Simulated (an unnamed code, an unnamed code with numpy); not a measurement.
# SrGaSnH: doping and the phonons, part 2 of 2

Wanted: phonon shifts of SrGaSnH against carrier density. The cell was relaxed beforehand at this level; its volume lies 9.6 % under that of the starting entry.

unnamed code; DFT LDA, scalar-relativistic, plane waves, PAW.

So far. Step 2 (Tight relaxation): Little changed from the start: no atom moved by 0.005 Å and no cell edge by 0.1 %. The relaxed cell has a = 4.373, c = 4.934 Å (conventional setting).

### Step 5. Ground state, charge -0.24 e/cell

File input.yaml:

```yaml
crystal:
  lattice:
    - [4.3728926421, 0.0, 0.0]
    - [-2.1864463211, 3.7870361161, 0.0]
    - [0.0, 0.0, 4.9338351924]
  atoms:
    - { symbol: Sr, position: [0.0, 0.0, -0.0020545501] }
    - { symbol: Ga, position: [0.6666666667, 0.3333333333, 0.5975381864] }
    - { symbol: Sn, position: [0.3333333333, 0.6666666667, 0.4483448457] }
    - { symbol: H, position: [0.6666666667, 0.3333333333, 0.945471518] }
total_charge: -0.24
kpoints:
  mp_grid: { grid: [9, 9, 8] }
hamiltonian:
  xc: lda
scf:
  occupations: { method: fermi_dirac, width: 0.1 }
  n_extra_bands: 10
output:
  forces: true
  stress: true
  eigenvalues: true
  populations: true
```

Launch:

```sh
dft run input.yaml --threads 4 --pin off --max-ram 8192MiB --backend cpu --events-out ev --progress --plain --runs-dir out
```

Numbers of over 12 decimals in the logs are rounded to 6 here.

Output:

```text
[...]
Crystal: 4 atoms, lattice volume = 81.706 Å³
Basis set: ecut = 420 eV, 1583 PW (Γ)
Bands: 30, of which v1, the nominal top of the filled ones, is band 19 counted from 1 (18 counted from 0)
Symmetry: 6 space group operations
[...]
k-points: 81 of 648 (time reversal used)
[...]
k-point 2: bands = [... 15 lower, 3.4200, 8.0864, 8.7375, 8.7375, 10.3139, 11.2037, 11.2037, 12.4010, ... 7 higher]
  k-point 80: bands = [... 15 lower, 1.8708, 4.7956, 6.1263, 7.5070, 10.8921, 13.0093, 13.0314, 13.5955, ... 7 higher]
--- Löwdin populations: 4 sites ---
  site symbol       q [e]
     0     Sr      8.2681
     1     Ga     13.7591
     2     Sn     14.6100
     3      H      1.2572
  spilling = 0.009038 (of n_electrons = 38.240000)
[key lines of the parts left out:]
SCF converged after 9 iterations
Free energy (F): -13046.220884 eV
Fermi energy:    10.081966 eV
P = ⅓ Tr σ = -1.4466 GPa (-14.466 kbar)
```

It took 6.8 s on 4 threads of Arm Neoverse V2, shared host; peak memory 0.47 GiB.

### Step 6. Phonons, charge -0.24 e/cell

input.yaml: that of step 5 with these lines changed.

```diff
@@ -19,5 +19,4 @@
 output:
-  forces: true
-  stress: true
   eigenvalues: true
-  populations: true
+phonons:
+  method: dfpt
```

Output:

```text
[...]
Crystal: 4 atoms, lattice volume = 81.706 Å³
Basis set: ecut = 420 eV, 1583 PW (Γ), exchange–correlation on 60×60×72 points (8 copies of the dense FFT grid, shifted against one another)
Bands: 30, of which v1, the nominal top of the filled ones, is band 19 counted from 1 (18 counted from 0)
Symmetry: 6 space group operations
k-points: 185 of 648 (irreducible under 2 space group operations, time reversal used)
[...]
k-point 1: bands = [... 15 lower, 4.0650, 7.5532, 8.5223, 8.5223, 10.1096, 11.8106, 11.8106, 12.7102, ... 7 higher]
  k-point 2: bands = [... 15 lower, 3.4199, 8.0864, 8.7376, 8.7376, 10.3139, 11.2037, 11.2037, 12.4010, ... 7 higher]
  k-point 184: bands = [... 15 lower, 2.9475, 4.8876, 6.6598, 7.4734, 11.5518, 11.9716, 12.8234, 13.4615, ... 7 higher]
[...]
ASR residual: 1.442e-4 → 0.000e0 eV/Å²; symmetrization residual: 1.022e-5 eV/Å²
  ASR residual per site (eV/Å²): 1.44e-4 1.79e-5 2.89e-5 5.57e-5
[...]
[key lines of the parts left out:]
SCF converged after 12 iterations
Free energy (F): -13046.220884 eV
Fermi energy:    10.081981 eV
```

Wall time 89 s (4 threads); peak memory 1.5 GiB; 5.6 min of CPU time.

### Step 7. Self-consistent run, charge -0.08 e/cell

input.yaml: that of step 6 with these lines changed.

```diff
@@ -10,3 +10,3 @@
     - { symbol: H, position: [0.6666666667, 0.3333333333, 0.945471518] }
-total_charge: -0.24
+total_charge: -0.08
 kpoints:
@@ -19,4 +19,5 @@
 output:
+  forces: true
+  stress: true
   eigenvalues: true
-phonons:
-  method: dfpt
+  populations: true
```

Output:

```text
[...]
Crystal: 4 atoms, lattice volume = 81.706 Å³
Basis set: ecut = 420 eV, 1583 PW (Γ)
Bands: 30, of which v1, the nominal top of the filled ones, is band 19 counted from 1 (18 counted from 0)
Symmetry: 6 space group operations
[...]
k-points: 81 of 648 (time reversal used)
[...]
k-point 2: bands = [... 15 lower, 3.4602, 8.1246, 8.7626, 8.7626, 10.3326, 11.2295, 11.2295, 12.4448, ... 7 higher]
  k-point 80: bands = [... 15 lower, 1.8892, 4.8269, 6.1446, 7.5612, 10.9361, 13.0366, 13.0544, 13.6311, ... 7 higher]
--- Löwdin populations: 4 sites ---
  site symbol       q [e]
     0     Sr      8.2599
     1     Ga     13.7008
     2     Sn     14.5716
     3      H      1.2476
  spilling = 0.007882 (of n_electrons = 38.080000)
[key lines of the parts left out:]
SCF converged after 9 iterations
Free energy (F): -13047.814199 eV
Fermi energy:    9.810554 eV
P = ⅓ Tr σ = -0.4839 GPa (-4.839 kbar)
```

Wall time 6.3 s (4 threads); peak memory 0.46 GiB; 24 s of CPU time.

### Step 8. Phonons, charge -0.08 e/cell

input.yaml: that of step 7 with these lines changed.

```diff
@@ -19,5 +19,4 @@
 output:
-  forces: true
-  stress: true
   eigenvalues: true
-  populations: true
+phonons:
+  method: dfpt
```

Output:

```text
[...]
Crystal: 4 atoms, lattice volume = 81.706 Å³
Basis set: ecut = 420 eV, 1583 PW (Γ), exchange–correlation on 60×60×72 points (8 copies of the dense FFT grid, shifted against one another)
Bands: 30, of which v1, the nominal top of the filled ones, is band 19 counted from 1 (18 counted from 0)
Symmetry: 6 space group operations
k-points: 185 of 648 (irreducible under 2 space group operations, time reversal used)
[...]
k-point 1: bands = [... 15 lower, 4.1029, 7.5927, 8.5493, 8.5493, 10.1314, 11.8346, 11.8346, 12.7351, ... 7 higher]
  k-point 2: bands = [... 15 lower, 3.4602, 8.1246, 8.7627, 8.7627, 10.3326, 11.2295, 11.2295, 12.4448, ... 7 higher]
  k-point 184: bands = [... 15 lower, 2.9775, 4.9129, 6.6809, 7.5245, 11.5850, 12.0032, 12.8612, 13.4853, ... 7 higher]
[...]
ASR residual: 3.269e-5 → 0.000e0 eV/Å²; symmetrization residual: 3.998e-6 eV/Å²
  ASR residual per site (eV/Å²): 3.00e-5 1.20e-5 1.64e-5 3.27e-5
[...]
[key lines of the parts left out:]
SCF converged after 14 iterations
Free energy (F): -13047.814199 eV
Fermi energy:    9.810575 eV
```

Elapsed: 92 s, on 4 threads; peak memory 1.5 GiB; 5.8 min of CPU time.

### Step 9. Ground state, charge 0 e/cell

input.yaml: that of step 8 with these lines changed.

```diff
@@ -10,3 +10,2 @@
     - { symbol: H, position: [0.6666666667, 0.3333333333, 0.945471518] }
-total_charge: -0.08
 kpoints:
@@ -19,4 +18,5 @@
 output:
+  forces: true
+  stress: true
   eigenvalues: true
-phonons:
-  method: dfpt
+  populations: true
```

Output:

```text
[...]
Crystal: 4 atoms, lattice volume = 81.706 Å³
Basis set: ecut = 420 eV, 1583 PW (Γ)
Bands: 29, of which v1, the nominal top of the filled ones, is band 19 counted from 1 (18 counted from 0)
Symmetry: 6 space group operations
[...]
k-points: 81 of 648 (time reversal used)
[...]
k-point 2: bands = [... 15 lower, 3.4845, 8.1459, 8.7734, 8.7734, 10.3397, 11.2406, 11.2406, 12.4700, ... 6 higher]
  k-point 80: bands = [... 15 lower, 1.8981, 4.8458, 6.1492, 7.5909, 10.9596, 13.0503, 13.0655, 13.6511, ... 6 higher]
--- Löwdin populations: 4 sites ---
  site symbol       q [e]
     0     Sr      8.2550
     1     Ga     13.6713
     2     Sn     14.5512
     3      H      1.2436
  spilling = 0.007338 (of n_electrons = 38.000000)
[key lines of the parts left out:]
SCF converged after 7 iterations
Free energy (F): -13048.588206 eV
Fermi energy:    9.373378 eV
P = ⅓ Tr σ = 0.0050 GPa (0.050 kbar)
```

Elapsed: 5.9 s, on 4 threads; peak memory 0.45 GiB; 23 s of CPU time.

At this level the gap is 0.48 eV on the k-mesh of the self-consistent run, which can miss the band edges.

### Step 10. Phonons, charge 0 e/cell

input.yaml: that of step 9 with these lines changed.

```diff
@@ -18,5 +18,4 @@
 output:
-  forces: true
-  stress: true
   eigenvalues: true
-  populations: true
+phonons:
+  method: dfpt
```

Output:

```text
[...]
Crystal: 4 atoms, lattice volume = 81.706 Å³
Basis set: ecut = 420 eV, 1583 PW (Γ), exchange–correlation on 60×60×72 points (8 copies of the dense FFT grid, shifted against one another)
Bands: 29, of which v1, the nominal top of the filled ones, is band 19 counted from 1 (18 counted from 0)
Symmetry: 6 space group operations
k-points: 185 of 648 (irreducible under 2 space group operations, time reversal used)
[...]
k-point 1: bands = [... 15 lower, 4.1259, 7.6146, 8.5613, 8.5613, 10.1402, 11.8440, 11.8440, 12.7458, ... 6 higher]
  k-point 2: bands = [... 15 lower, 3.4844, 8.1458, 8.7733, 8.7733, 10.3396, 11.2406, 11.2406, 12.4700, ... 6 higher]
  k-point 184: bands = [... 15 lower, 2.9938, 4.9259, 6.6875, 7.5527, 11.6016, 12.0189, 12.8823, 13.4941, ... 6 higher]
[...]
ASR residual: 2.432e-4 → 0.000e0 eV/Å²; symmetrization residual: 3.925e-6 eV/Å²
  ASR residual per site (eV/Å²): 2.43e-4 9.91e-6 1.65e-5 1.89e-5
[...]
[key lines of the parts left out:]
SCF converged after 10 iterations
Free energy (F): -13048.588207 eV
Fermi energy:    9.373318 eV
```

Wall time 88 s (4 threads); peak memory 1.5 GiB.

### Step 11. Self-consistent run, charge 0.08 e/cell

input.yaml: that of step 10 with these lines changed.

```diff
@@ -10,2 +10,3 @@
     - { symbol: H, position: [0.6666666667, 0.3333333333, 0.945471518] }
+total_charge: 0.08
 kpoints:
@@ -18,4 +19,5 @@
 output:
+  forces: true
+  stress: true
   eigenvalues: true
-phonons:
-  method: dfpt
+  populations: true
```

Output:

```text
[...]
Crystal: 4 atoms, lattice volume = 81.706 Å³
Basis set: ecut = 420 eV, 1583 PW (Γ)
Bands: 29, of which v1, the nominal top of the filled ones, is band 19 counted from 1 (18 counted from 0)
Symmetry: 6 space group operations
[...]
k-points: 81 of 648 (time reversal used)
[...]
k-point 2: bands = [... 15 lower, 3.4917, 8.1532, 8.7744, 8.7744, 10.3415, 11.2537, 11.2537, 12.4943, ... 6 higher]
  k-point 80: bands = [... 15 lower, 1.8964, 4.8554, 6.1527, 7.6059, 10.9832, 13.0659, 13.0824, 13.6845, ... 6 higher]
--- Löwdin populations: 4 sites ---
  site symbol       q [e]
     0     Sr      8.2514
     1     Ga     13.6496
     2     Sn     14.5140
     3      H      1.2350
  spilling = 0.007121 (of n_electrons = 37.920000)
[key lines of the parts left out:]
SCF converged after 9 iterations
Free energy (F): -13049.306654 eV
Fermi energy:    8.812716 eV
P = ⅓ Tr σ = 0.6457 GPa (6.457 kbar)
```

Elapsed: 6.1 s, on 4 threads; peak memory 0.45 GiB; 23 s of CPU time.

### Step 12. Phonons, charge 0.08 e/cell

input.yaml: that of step 11 with these lines changed.

```diff
@@ -19,5 +19,4 @@
 output:
-  forces: true
-  stress: true
   eigenvalues: true
-  populations: true
+phonons:
+  method: dfpt
```

Output:

```text
[...]
Crystal: 4 atoms, lattice volume = 81.706 Å³
Basis set: ecut = 420 eV, 1583 PW (Γ), exchange–correlation on 60×60×72 points (8 copies of the dense FFT grid, shifted against one another)
Bands: 29, of which v1, the nominal top of the filled ones, is band 19 counted from 1 (18 counted from 0)
Symmetry: 6 space group operations
k-points: 185 of 648 (irreducible under 2 space group operations, time reversal used)
[...]
k-point 1: bands = [... 15 lower, 4.1304, 7.6243, 8.5640, 8.5640, 10.1450, 11.8556, 11.8556, 12.7675, ... 6 higher]
  k-point 2: bands = [... 15 lower, 3.4917, 8.1532, 8.7744, 8.7744, 10.3415, 11.2537, 11.2537, 12.4942, ... 6 higher]
  k-point 184: bands = [... 15 lower, 2.9932, 4.9325, 6.6912, 7.5674, 11.6166, 12.0381, 12.9085, 13.5019, ... 6 higher]
[...]
ASR residual: 7.488e-5 → 0.000e0 eV/Å²; symmetrization residual: 8.846e-6 eV/Å²
  ASR residual per site (eV/Å²): 3.80e-5 9.97e-6 7.49e-5 8.36e-6
[...]
[key lines of the parts left out:]
SCF converged after 13 iterations
Free energy (F): -13049.306654 eV
Fermi energy:    8.812705 eV
```

Wall time 84 s (4 threads); peak memory 1.5 GiB.

### Step 13. Self-consistent run, charge 0.24 e/cell

input.yaml: that of step 12 with these lines changed.

```diff
@@ -10,3 +10,3 @@
     - { symbol: H, position: [0.6666666667, 0.3333333333, 0.945471518] }
-total_charge: 0.08
+total_charge: 0.24
 kpoints:
@@ -19,4 +19,5 @@
 output:
+  forces: true
+  stress: true
   eigenvalues: true
-phonons:
-  method: dfpt
+  populations: true
```

Output:

```text
[...]
Crystal: 4 atoms, lattice volume = 81.706 Å³
Basis set: ecut = 420 eV, 1583 PW (Γ)
Bands: 29, of which v1, the nominal top of the filled ones, is band 19 counted from 1 (18 counted from 0)
Symmetry: 6 space group operations
[...]
k-points: 81 of 648 (time reversal used)
[...]
k-point 2: bands = [... 15 lower, 3.5053, 8.1662, 8.7822, 8.7822, 10.3508, 11.2833, 11.2833, 12.5344, ... 6 higher]
  k-point 80: bands = [... 15 lower, 1.9005, 4.8755, 6.1679, 7.6308, 11.0289, 13.0981, 13.1161, 13.7467, ... 6 higher]
--- Löwdin populations: 4 sites ---
  site symbol       q [e]
     0     Sr      8.2443
     1     Ga     13.6092
     2     Sn     14.4358
     3      H      1.2176
  spilling = 0.006704 (of n_electrons = 37.760000)
[key lines of the parts left out:]
SCF converged after 9 iterations
Free energy (F): -13050.695734 eV
Fermi energy:    8.581449 eV
P = ⅓ Tr σ = 2.0063 GPa (20.063 kbar)
```

Run time: 6.6 s. Hardware: 4 threads; peak memory 0.47 GiB.

### Step 14. Phonons, charge 0.24 e/cell

input.yaml: that of step 13 with these lines changed.

```diff
@@ -19,5 +19,4 @@
 output:
-  forces: true
-  stress: true
   eigenvalues: true
-  populations: true
+phonons:
+  method: dfpt
```

Output:

```text
[...]
Crystal: 4 atoms, lattice volume = 81.706 Å³
Basis set: ecut = 420 eV, 1583 PW (Γ), exchange–correlation on 60×60×72 points (8 copies of the dense FFT grid, shifted against one another)
Bands: 29, of which v1, the nominal top of the filled ones, is band 19 counted from 1 (18 counted from 0)
Symmetry: 6 space group operations
k-points: 185 of 648 (irreducible under 2 space group operations, time reversal used)
[...]
k-point 1: bands = [... 15 lower, 4.1392, 7.6412, 8.5744, 8.5744, 10.1598, 11.8830, 11.8830, 12.8130, ... 6 higher]
  k-point 2: bands = [... 15 lower, 3.5052, 8.1662, 8.7821, 8.7821, 10.3507, 11.2833, 11.2833, 12.5344, ... 6 higher]
  k-point 184: bands = [... 15 lower, 2.9947, 4.9493, 6.7056, 7.5927, 11.6472, 12.0772, 12.9585, 13.5233, ... 6 higher]
[...]
ASR residual: 2.492e-5 → 0.000e0 eV/Å²; symmetrization residual: 1.627e-5 eV/Å²
  ASR residual per site (eV/Å²): 1.02e-5 8.29e-6 2.49e-5 1.15e-5
[...]
[key lines of the parts left out:]
SCF converged after 14 iterations
Free energy (F): -13050.695734 eV
Fermi energy:    8.581405 eV
```

Run time: 87 s. Hardware: 4 threads; peak memory 1.5 GiB; 5.5 min of CPU time.

### Step 15. Self-consistent run, charge 0.6 e/cell

input.yaml: that of step 14 with these lines changed.

```diff
@@ -10,3 +10,3 @@
     - { symbol: H, position: [0.6666666667, 0.3333333333, 0.945471518] }
-total_charge: 0.24
+total_charge: 0.6
 kpoints:
@@ -19,4 +19,5 @@
 output:
+  forces: true
+  stress: true
   eigenvalues: true
-phonons:
-  method: dfpt
+  populations: true
```

Output:

```text
[...]
Crystal: 4 atoms, lattice volume = 81.706 Å³
Basis set: ecut = 420 eV, 1583 PW (Γ)
Bands: 29, of which v1, the nominal top of the filled ones, is band 19 counted from 1 (18 counted from 0)
Symmetry: 6 space group operations
[...]
k-points: 81 of 648 (time reversal used)
[...]
k-point 2: bands = [... 15 lower, 3.5453, 8.1946, 8.8154, 8.8154, 10.3832, 11.3601, 11.3601, 12.6238, ... 6 higher]
  k-point 80: bands = [... 15 lower, 1.9373, 4.9370, 6.2252, 7.6672, 11.1296, 13.1749, 13.1934, 13.8777, ... 6 higher]
--- Löwdin populations: 4 sites ---
  site symbol       q [e]
     0     Sr      8.2292
     1     Ga     13.5261
     2     Sn     14.2447
     3      H      1.1830
  spilling = 0.005800 (of n_electrons = 37.400000)
[key lines of the parts left out:]
SCF converged after 10 iterations
Free energy (F): -13053.736594 eV
Fermi energy:    8.346066 eV
P = ⅓ Tr σ = 5.2518 GPa (52.518 kbar)
```

Run time: 6.5 s. Hardware: 4 threads; peak memory 0.46 GiB; 25 s of CPU time.

### Step 16. Phonons, charge 0.6 e/cell

input.yaml: that of step 15 with these lines changed.

```diff
@@ -19,5 +19,4 @@
 output:
-  forces: true
-  stress: true
   eigenvalues: true
-  populations: true
+phonons:
+  method: dfpt
```

Output:

```text
[...]
Crystal: 4 atoms, lattice volume = 81.706 Å³
Basis set: ecut = 420 eV, 1583 PW (Γ), exchange–correlation on 60×60×72 points (8 copies of the dense FFT grid, shifted against one another)
Bands: 29, of which v1, the nominal top of the filled ones, is band 19 counted from 1 (18 counted from 0)
Symmetry: 6 space group operations
k-points: 185 of 648 (irreducible under 2 space group operations, time reversal used)
[...]
k-point 1: bands = [... 15 lower, 4.1727, 7.6749, 8.6117, 8.6117, 10.2036, 11.9575, 11.9575, 12.9239, ... 6 higher]
  k-point 2: bands = [... 15 lower, 3.5453, 8.1945, 8.8154, 8.8154, 10.3832, 11.3602, 11.3602, 12.6238, ... 6 higher]
  k-point 184: bands = [... 15 lower, 3.0137, 5.0043, 6.7579, 7.6353, 11.7199, 12.1681, 13.0668, 13.5894, ... 6 higher]
[...]
ASR residual: 7.052e-5 → 0.000e0 eV/Å²; symmetrization residual: 1.080e-5 eV/Å²
  ASR residual per site (eV/Å²): 5.81e-5 3.84e-6 7.05e-5 1.90e-6
[...]
[key lines of the parts left out:]
SCF converged after 14 iterations
Free energy (F): -13053.736595 eV
Fermi energy:    8.346048 eV
```

Wall time 88 s (4 threads); peak memory 1.5 GiB.

### Step 17. The series

This step: DFT LDA, scalar-relativistic, plane waves, PAW (unnamed code with numpy post-processing).

At the cell of the ground state; adiabatic phonons, no LO-TO term. Series, by row:

```csv
cell charge x on a uniform background (positive: holes) (e/cell),carriers (cm^-3),pressure change (GPa),gap between the band sets (eV),Fermi level - valence top (eV),largest force component (eV/Å),highest Γ mode (cm⁻¹),lowest optical Γ mode (cm⁻¹),lowest mode off Γ (cm⁻¹)
-0.6,7.34e21,-3.58,0.4217,1.168,0.4047,1158,100.7,-
-0.24,2.94e21,-1.449,0.4429,0.8772,0.1966,1189,108.5,-
-0.08,9.79e20,-0.486,0.4622,0.5878,0.0716,1201,111.2,-
0,0,0.003,0.4768,-,0.0017,1223,112.2,-
0.08,9.79e20,0.644,0.495,-0.4102,0.0252,1224,113.5,-
0.24,2.94e21,2.004,0.5275,-0.6393,0.0536,1214,114.3,-
0.6,7.34e21,5.25,0.5925,-0.8927,0.1376,1189,114,-
```

The frequency by cell charge x on a uniform background (positive: holes):

```
cell charge x on a uniform background (positive: holes) (e/cell)  highest Γ mode (cm⁻¹)  lowest optical Γ mode (cm⁻¹)
                                                          -0.600                   1158                           101
                                                          -0.240                   1189                           108
                                                          -0.080                   1201                           111
                                                           0.000                   1223                           112
                                                           0.080                   1224                           114
                                                           0.240                   1214                           114
                                                           0.600                   1189                           114
```

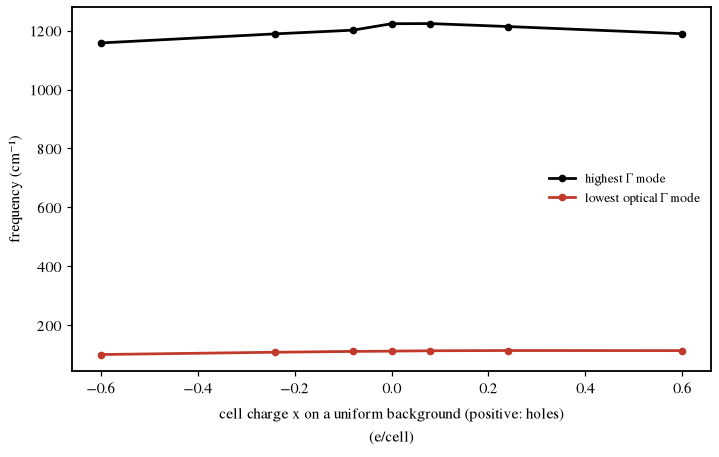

Frequency against cell charge x on a uniform background (positive: holes).

### Step 18. What came out

| Property | Result |
| --- | --- |
| cell charge x on a uniform background (positive: holes) (e/cell), first and last | -0.6 and 0.6 |
| pressure change (GPa), first and last | -3.58 and 5.25 |
| gap between the band sets (eV), first and last | 0.4217 and 0.5925 |
| Fermi level - valence top (eV), first and last | 1.168 and -0.8927 |
| largest force component (eV/Å), first and last | 0.4047 and 0.1376 |
| highest Γ mode (cm⁻¹), first and last | 1158 and 1189 |
| lowest optical Γ mode (cm⁻¹), first and last | 100.7 and 114 |

With electrons at 7.3e21 cm⁻³ the highest zone-centre frequency falls by 5.3 %. With holes at 7.3e21 cm⁻³ the highest zone-centre frequency falls by 2.8 %. The highest zone-centre frequency goes from 1223 to 1189 cm⁻¹ at the last point. Frequencies are ranked by size, not followed by pattern, so where modes cross a single mode can soften far more than these figures show. In the members of the series only the zone centre was solved for the phonons. The ions stay at the places of the neutral crystal. The added charge is neutralised by a uniform background, so no dopant atoms are present, and the pressure of such a cell depends on that convention. Spin–orbit coupling is left out, which can shift and split bands of the heavier elements.

[Launcher and loader lines and one remark on files are left out of these logs.]

[Logs are printed without paths, hosts, clocks, repeated set-up lines and the standing remarks that a program may print on its own settings, such as how far it seeks lower states.]

[Hosts, paths, dates, database ids (printed as entryN), source tags and the programs' standing remarks are cut or masked in the printed files.]
